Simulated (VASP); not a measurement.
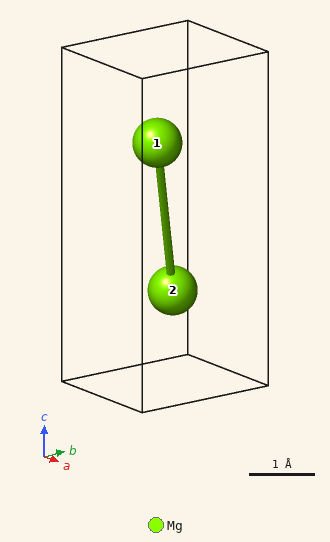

The input geometry (ball-and-stick view of the cell of the calculation, seen slightly off an axis; atoms are numbered from 1 in the order of the input).

**Mg: geometry relaxation (part 1 of 3)**

System: Mg (2 atoms in the cell).
Method: Kohn-Sham DFT of a periodic cell, SCAN0, VASP PAW PBE potentials, recommended, no spin polarisation (VASP 6.6.1).

The structure derives from an entry of the Crystallography Open Database. Some settings of this run were made unusual or wrong on purpose.

### INCAR
```
  AEXX = 0.25
  ALGO = Normal
  EDIFF = 1E-6
  EDIFFG = -0.01
  ENCUT = 600
  HFRCUT = -1
  IBRION = 2
  ISIF = 3
  ISMEAR = 0
  LASPH = True
  LCHARG = False
  LHFCALC = True
  LMIXTAU = True
  LREAL = False
  LWAVE = False
  METAGGA = SCAN
  NELM = 55
  NSW = 30
  PREC = Accurate
  PRECFOCK = Fast
  SIGMA = 0.05
```

### KPOINTS
```
k-points
0
Gamma
  1 1 1
```

### POSCAR
```
Mg
1.0
    3.2093000000      0.0000000000      0.0000000000
   -1.6046500000      2.7793353284      0.0000000000
    0.0000000000      0.0000000000      5.2103000000
Mg
2
Direct
    0.6666666667      0.3333333333      0.7500000000
    0.3333333333      0.6666666667      0.2500000000
```

Machine: 1 thread of Intel Xeon (Sapphire Rapids), 256 GiB of memory available, shared host.

Run as:
```bash
cat potpaw_PBE.64/Mg/POTCAR > POTCAR
mpirun -np 1 vasp_std > vasp.out
```

### OSZICAR
```
N       E                     dE             d eps       ncg     rms          rms(c)
DAV:   1    -0.220214455301E+03   -0.22021E+03   -0.12578E+03    12   0.453E+02
DAV:   2    -0.222100015320E+03   -0.18856E+01   -0.18856E+01    18   0.272E+01
DAV:   3    -0.222106374522E+03   -0.63592E-02   -0.63593E-02    24   0.198E+00
DAV:   4    -0.222106374809E+03   -0.28610E-06   -0.28701E-06    18   0.149E-02
DAV:   5    -0.173710789533E+02    0.20474E+03   -0.17592E+00    12   0.107E+01    0.253E+00
DAV:   6    -0.171666162926E+02    0.20446E+00   -0.39377E-02    18   0.265E+00    0.165E+00
DAV:   7    -0.171311253504E+02    0.35491E-01   -0.14110E-02    24   0.118E+00    0.106E+00
DAV:   8    -0.171172973321E+02    0.13828E-01   -0.49116E-03    24   0.699E-01    0.685E-01
DAV:   9    -0.171114919971E+02    0.58053E-02   -0.18288E-03    24   0.406E-01    0.442E-01
DAV:  10    -0.171088523088E+02    0.26397E-02   -0.74995E-04    24   0.283E-01    0.286E-01
DAV:  11    -0.171076413045E+02    0.12110E-02   -0.30938E-04    24   0.195E-01    0.184E-01
DAV:  12    -0.171070917032E+02    0.54960E-03   -0.12586E-04    24   0.126E-01    0.119E-01
DAV:  13    -0.171068467510E+02    0.24495E-03   -0.51579E-05    24   0.797E-02    0.769E-02
DAV:  14    -0.171067395377E+02    0.10721E-03   -0.21425E-05    24   0.508E-02    0.496E-02
DAV:  15    -0.171066932392E+02    0.46298E-04   -0.89824E-06    24   0.327E-02    0.320E-02
DAV:  16    -0.171066734520E+02    0.19787E-04   -0.37860E-06    24   0.211E-02    0.207E-02
DAV:  17    -0.171066650786E+02    0.83734E-05   -0.16002E-06    24   0.137E-02    0.133E-02
DAV:  18    -0.171066615825E+02    0.34961E-05   -0.67733E-07    24   0.893E-03    0.860E-03
DAV:  19    -0.171066601570E+02    0.14255E-05   -0.28689E-07    24   0.582E-03    0.555E-03
DAV:  20    -0.171066596028E+02    0.55425E-06   -0.12156E-07    24   0.379E-03
   1 F= -.17106660E+02 E0= -.17106660E+02  d E =-.171067E+02
       N       E                     dE             d eps       ncg     rms          rms(c)
DAV:   1    -0.256806512247E+02   -0.85740E+01   -0.19148E+01    24   0.504E+01    0.161E+00
DAV:   2    -0.258735244916E+02   -0.19287E+00   -0.34537E-01    12   0.587E+00    0.121E+00
DAV:   3    -0.258534475640E+02    0.20077E-01   -0.57737E-03    12   0.806E-01    0.767E-01
DAV:   4    -0.258438810468E+02    0.95665E-02   -0.19466E-03    24   0.443E-01    0.467E-01
DAV:   5    -0.258405593614E+02    0.33217E-02   -0.11613E-03    12   0.311E-01    0.282E-01
DAV:   6    -0.258394322437E+02    0.11271E-02   -0.47696E-04    12   0.200E-01    0.169E-01
DAV:   7    -0.258390615578E+02    0.37069E-03   -0.15616E-04    12   0.118E-01    0.102E-01
DAV:   8    -0.258389359040E+02    0.12565E-03   -0.45220E-05    12   0.651E-02    0.619E-02
DAV:   9    -0.258388939052E+02    0.41999E-04   -0.11524E-05    12   0.332E-02    0.377E-02
DAV:  10    -0.258388805099E+02    0.13395E-04   -0.27738E-06    12   0.172E-02    0.231E-02
DAV:  11    -0.258388766713E+02    0.38386E-05   -0.66986E-07     6   0.967E-03    0.142E-02
DAV:  12    -0.258388758706E+02    0.80071E-06   -0.28153E-07     6   0.738E-03
   2 F= -.25838876E+02 E0= -.25838876E+02  d E =-.873222E+01
       N       E                     dE             d eps       ncg     rms          rms(c)
DAV:   1    -0.262533248447E+02   -0.41445E+00   -0.18538E-01    12   0.473E+00    0.285E-01
DAV:   2    -0.262509907503E+02    0.23341E-02   -0.53234E-03    12   0.674E-01    0.173E-01
DAV:   3    -0.262492055312E+02    0.17852E-02   -0.25197E-04    18   0.153E-01    0.105E-01
DAV:   4    -0.262485176438E+02    0.68789E-03   -0.35421E-05    12   0.689E-02    0.633E-02
DAV:   5    -0.262482413209E+02    0.27632E-03   -0.83203E-06    12   0.346E-02    0.381E-02
DAV:   6    -0.262481225894E+02    0.11873E-03   -0.28580E-06    12   0.195E-02    0.229E-02
DAV:   7    -0.262480679409E+02    0.54649E-04   -0.11326E-06    12   0.117E-02    0.138E-02
DAV:   8    -0.262480410503E+02    0.26891E-04   -0.42484E-07     6   0.712E-03    0.837E-03
DAV:   9    -0.262480270321E+02    0.14018E-04   -0.22125E-07     6   0.478E-03    0.506E-03
DAV:  10    -0.262480193607E+02    0.76714E-05   -0.84278E-08     6   0.281E-03    0.307E-03
DAV:  11    -0.262480150116E+02    0.43491E-05   -0.25185E-08     6   0.152E-03    0.186E-03
DAV:  12    -0.262480124860E+02    0.25256E-05   -0.99439E-09     6   0.968E-04    0.113E-03
DAV:  13    -0.262480109996E+02    0.14864E-05   -0.38001E-09     6   0.583E-04    0.688E-04
DAV:  14    -0.262480101145E+02    0.88513E-06   -0.16586E-09     6   0.384E-04
   3 F= -.26248010E+02 E0= -.26248010E+02  d E =-.914135E+01
       N       E                     dE             d eps       ncg     rms          rms(c)
DAV:   1    -0.866938292329E+01    0.17579E+02   -0.38198E+01    12   0.753E+01    0.398E+00
DAV:   2    -0.804655537515E+01    0.62283E+00   -0.24514E+00    24   0.141E+01    0.292E+00
DAV:   3    -0.751298861667E+01    0.53357E+00   -0.29197E-01    12   0.486E+00    0.195E+00
DAV:   4    -0.731625644281E+01    0.19673E+00   -0.47614E-02    18   0.215E+00    0.125E+00
DAV:   5    -0.724142659727E+01    0.74830E-01   -0.10739E-02    18   0.110E+00    0.788E-01
DAV:   6    -0.722211328438E+01    0.19313E-01   -0.42860E-03    12   0.664E-01    0.486E-01
DAV:   7    -0.721454074866E+01    0.75725E-02   -0.14453E-03    24   0.375E-01    0.299E-01
DAV:   8    -0.721148896212E+01    0.30518E-02   -0.43207E-04    12   0.207E-01    0.185E-01
DAV:   9    -0.721031823721E+01    0.11707E-02   -0.12678E-04    18   0.116E-01    0.114E-01
DAV:  10    -0.720988783288E+01    0.43040E-03   -0.38488E-05    18   0.661E-02    0.708E-02
DAV:  11    -0.720973611748E+01    0.15172E-03   -0.12324E-05    18   0.383E-02    0.439E-02
DAV:  12    -0.720968552066E+01    0.50597E-04   -0.41487E-06    24   0.226E-02    0.271E-02
DAV:  13    -0.720967026817E+01    0.15252E-04   -0.14565E-06    18   0.136E-02    0.168E-02
DAV:  14    -0.720966671529E+01    0.35529E-05   -0.50406E-07     6   0.821E-03    0.103E-02
DAV:  15    -0.720966665646E+01    0.58829E-07   -0.22859E-07    12   0.513E-03
   4 F= -.72096667E+01 E0= -.72096667E+01  d E =0.190383E+02
       N       E                     dE             d eps       ncg     rms          rms(c)
DAV:   1    -0.290437216982E+02   -0.21834E+02   -0.13225E+01    24   0.329E+01    0.333E+00
DAV:   2    -0.281905085516E+02    0.85321E+00   -0.10968E+00    12   0.900E+00    0.208E+00
DAV:   3    -0.277090576892E+02    0.48145E+00   -0.11390E-01    18   0.345E+00    0.128E+00
DAV:   4    -0.275313922684E+02    0.17767E+00   -0.10816E-02    12   0.125E+00    0.800E-01
DAV:   5    -0.274743134965E+02    0.57079E-01   -0.23185E-03    12   0.557E-01    0.493E-01
DAV:   6    -0.274524562911E+02    0.21857E-01   -0.91149E-04    12   0.317E-01    0.302E-01
DAV:   7    -0.274446628910E+02    0.77934E-02   -0.43837E-04    12   0.204E-01    0.184E-01
DAV:   8    -0.274417072434E+02    0.29556E-02   -0.18900E-04    12   0.127E-01    0.112E-01
DAV:   9    -0.274407431233E+02    0.96412E-03   -0.73387E-05    12   0.763E-02    0.680E-02
DAV:  10    -0.274403751827E+02    0.36794E-03   -0.28942E-05    12   0.468E-02    0.413E-02
DAV:  11    -0.274402336974E+02    0.14149E-03   -0.11567E-05    12   0.292E-02    0.252E-02
DAV:  12    -0.274401786643E+02    0.55033E-04   -0.42285E-06    12   0.171E-02    0.153E-02
DAV:  13    -0.274401563213E+02    0.22343E-04   -0.15936E-06    12   0.105E-02    0.934E-03
DAV:  14    -0.274401467421E+02    0.95792E-05   -0.56955E-07     6   0.633E-03    0.568E-03
DAV:  15    -0.274401423775E+02    0.43647E-05   -0.26253E-07     6   0.446E-03    0.350E-03
DAV:  16    -0.274401402604E+02    0.21171E-05   -0.85080E-08     6   0.244E-03    0.214E-03
DAV:  17    -0.274401391719E+02    0.10885E-05   -0.31237E-08     6   0.147E-03    0.132E-03
DAV:  18    -0.274401385848E+02    0.58712E-06   -0.99136E-09     6   0.821E-04
   5 F= -.27440139E+02 E0= -.27440139E+02  d E =-.119213E+01
       N       E                     dE             d eps       ncg     rms          rms(c)
DAV:   1    -0.275705238041E+02   -0.13038E+00   -0.76119E-02    12   0.259E+00    0.137E-01
DAV:   2    -0.275717019223E+02   -0.11781E-02   -0.34546E-03    12   0.525E-01    0.102E-01
DAV:   3    -0.275713607936E+02    0.34113E-03   -0.10110E-04    12   0.116E-01    0.661E-02
DAV:   4    -0.275711900280E+02    0.17077E-03   -0.18167E-05    12   0.346E-02    0.406E-02
DAV:   5    -0.275711292802E+02    0.60748E-04   -0.19157E-05    12   0.293E-02    0.242E-02
DAV:   6    -0.275711096582E+02    0.19622E-04   -0.98015E-06    12   0.207E-02    0.143E-02
DAV:   7    -0.275711038825E+02    0.57757E-05   -0.39178E-06    12   0.132E-02    0.840E-03
DAV:   8    -0.275711024917E+02    0.13908E-05   -0.13891E-06     6   0.796E-03    0.493E-03
DAV:   9    -0.275711023689E+02    0.12280E-06   -0.49478E-07     6   0.534E-03
   6 F= -.27571102E+02 E0= -.27571102E+02  d E =-.132309E+01
       N       E                     dE             d eps       ncg     rms          rms(c)
DAV:   1    -0.276614727062E+02   -0.90370E-01   -0.25807E-01    12   0.495E+00    0.264E-01
DAV:   2    -0.276648780981E+02   -0.34054E-02   -0.12260E-02    12   0.101E+00    0.193E-01
DAV:   3    -0.276634598708E+02    0.14182E-02   -0.42333E-04    18   0.234E-01    0.125E-01
DAV:   4    -0.276627621716E+02    0.69770E-03   -0.43802E-05    12   0.642E-02    0.774E-02
DAV:   5    -0.276625141905E+02    0.24798E-03   -0.48972E-05    12   0.499E-02    0.466E-02
DAV:   6    -0.276624320539E+02    0.82137E-04   -0.26449E-05    12   0.355E-02    0.277E-02
DAV:   7    -0.276624058056E+02    0.26248E-04   -0.10942E-05    12   0.229E-02    0.165E-02
DAV:   8    -0.276623978903E+02    0.79153E-05   -0.40452E-06    12   0.140E-02    0.976E-03
DAV:   9    -0.276623957990E+02    0.20913E-05   -0.13930E-06     6   0.828E-03    0.580E-03
DAV:  10    -0.276623954414E+02    0.35759E-06   -0.50485E-07     6   0.571E-03
   7 F= -.27662395E+02 E0= -.27662395E+02  d E =-.141439E+01
       N       E                     dE             d eps       ncg     rms          rms(c)
DAV:   1    -0.276630911814E+02   -0.69538E-03   -0.34234E-03    12   0.581E-01    0.291E-02
DAV:   2    -0.276631256736E+02   -0.34492E-04   -0.17311E-04    12   0.119E-01    0.211E-02
DAV:   3    -0.276631022162E+02    0.23457E-04   -0.69670E-06    12   0.290E-02    0.138E-02
DAV:   4    -0.276630895318E+02    0.12684E-04   -0.46492E-07    12   0.753E-03    0.853E-03
DAV:   5    -0.276630838425E+02    0.56893E-05   -0.50284E-07     6   0.531E-03    0.515E-03
DAV:   6    -0.276630812722E+02    0.25703E-05   -0.30401E-07     6   0.444E-03    0.305E-03
DAV:   7    -0.276630800735E+02    0.11987E-05   -0.14365E-07     6   0.318E-03    0.181E-03
DAV:   8    -0.276630794898E+02    0.58375E-06   -0.48745E-08     6   0.166E-03
   8 F= -.27663079E+02 E0= -.27663079E+02  d E =-.141507E+01
       N       E                     dE             d eps       ncg     rms          rms(c)
DAV:   1    -0.275237941855E+02    0.13929E+00   -0.26533E-01    12   0.578E+00    0.252E-01
DAV:   2    -0.275241465430E+02   -0.35236E-03   -0.60079E-03    12   0.678E-01    0.153E-01
DAV:   3    -0.275231605705E+02    0.98597E-03   -0.22925E-04    18   0.146E-01    0.927E-02
DAV:   4    -0.275227892734E+02    0.37130E-03   -0.23497E-05    12   0.607E-02    0.563E-02
DAV:   5    -0.275226515395E+02    0.13773E-03   -0.71064E-06    12   0.314E-02    0.341E-02
DAV:   6    -0.275225980211E+02    0.53518E-04   -0.28668E-06    12   0.191E-02    0.207E-02
DAV:   7    -0.275225760198E+02    0.22001E-04   -0.11421E-06    12   0.117E-02    0.125E-02
DAV:   8    -0.275225663642E+02    0.96556E-05   -0.41857E-07     6   0.717E-03    0.759E-03
DAV:   9    -0.275225618209E+02    0.45432E-05   -0.20122E-07     6   0.478E-03    0.461E-03
DAV:  10    -0.275225595417E+02    0.22792E-05   -0.73792E-08     6   0.285E-03    0.281E-03
DAV:  11    -0.275225583324E+02    0.12093E-05   -0.23502E-08     6   0.163E-03    0.171E-03
DAV:  12    -0.275225576626E+02    0.66982E-06   -0.82908E-09     6   0.977E-04
   9 F= -.27522558E+02 E0= -.27522558E+02  d E =0.140522E+00
       N       E                     dE             d eps       ncg     rms          rms(c)
DAV:   1    -0.277685481596E+02   -0.24599E+00   -0.88088E-02    12   0.353E+00    0.146E-01
DAV:   2    -0.277689240151E+02   -0.37586E-03   -0.21905E-03    12   0.407E-01    0.923E-02
DAV:   3    -0.277686622844E+02    0.26173E-03   -0.84644E-05    18   0.853E-02    0.559E-02
DAV:   4    -0.277685520105E+02    0.11027E-03   -0.72186E-06    12   0.342E-02    0.339E-02
DAV:   5    -0.277685120006E+02    0.40010E-04   -0.22491E-06    12   0.178E-02    0.205E-02
DAV:   6    -0.277684982221E+02    0.13778E-04   -0.10323E-06    12   0.112E-02    0.123E-02
DAV:   7    -0.277684937183E+02    0.45038E-05   -0.43848E-07     6   0.712E-03    0.745E-03
DAV:   8    -0.277684923735E+02    0.13449E-05   -0.19912E-07     6   0.461E-03    0.449E-03
DAV:   9    -0.277684920440E+02    0.32948E-06   -0.80118E-08     6   0.287E-03
  10 F= -.27768492E+02 E0= -.27768492E+02  d E =-.105413E+00
       N       E                     dE             d eps       ncg     rms          rms(c)
DAV:   1    -0.277685276022E+02   -0.35229E-04   -0.17496E-05    12   0.614E-02    0.359E-03
DAV:   2    -0.277685276491E+02   -0.46931E-07   -0.46542E-07    12   0.723E-03
  11 F= -.27768528E+02 E0= -.27768528E+02  d E =-.105448E+00
       N       E                     dE             d eps       ncg     rms          rms(c)
DAV:   1    -0.277685257596E+02    0.18426E-05   -0.85630E-05    12   0.101E-01    0.443E-03
DAV:   2    -0.277685254296E+02    0.33007E-06   -0.38033E-06    12   0.191E-02
  12 F= -.27768525E+02 E0= -.27768525E+02  d E =0.221956E-05
       N       E                     dE             d eps       ncg     rms          rms(c)
DAV:   1    -0.277685362485E+02   -0.10489E-04   -0.20801E-05    12   0.464E-02    0.125E-03
DAV:   2    -0.277685369901E+02   -0.74150E-06   -0.97752E-07     6   0.908E-03
  13 F= -.27768537E+02 E0= -.27768537E+02  d E =-.934091E-05
```

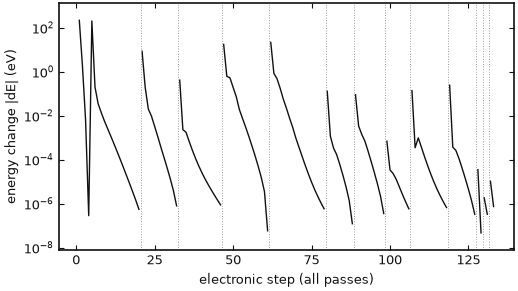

Convergence of the self-consistent field: energy change |dE| against the electronic step. Each stretch between dotted lines is the SCF of one geometry step of a relaxation. The 13 ionic steps take 2 to 20 electronic steps each. The density is held fixed in the first few steps, and dE rises again when its update begins.

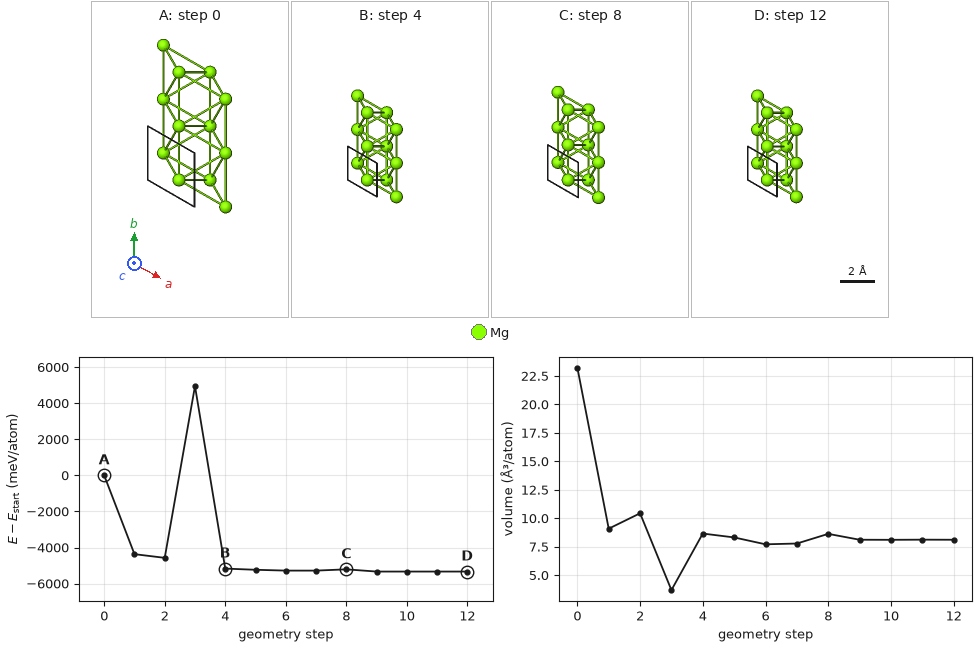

Frames of the relaxation (ball-and-stick view of the cell of the calculation, repeated 2 × 3 × 1, along the c axis) above the curves, on which the letters mark them (steps are counted from 0).

Timing: the SCAN0 cell relaxation behind this (2 atoms in its input) took 3.9 min (wall time) on one MPI rank of Intel Xeon Platinum 8488C (Sapphire Rapids). The machine was shared with other jobs.
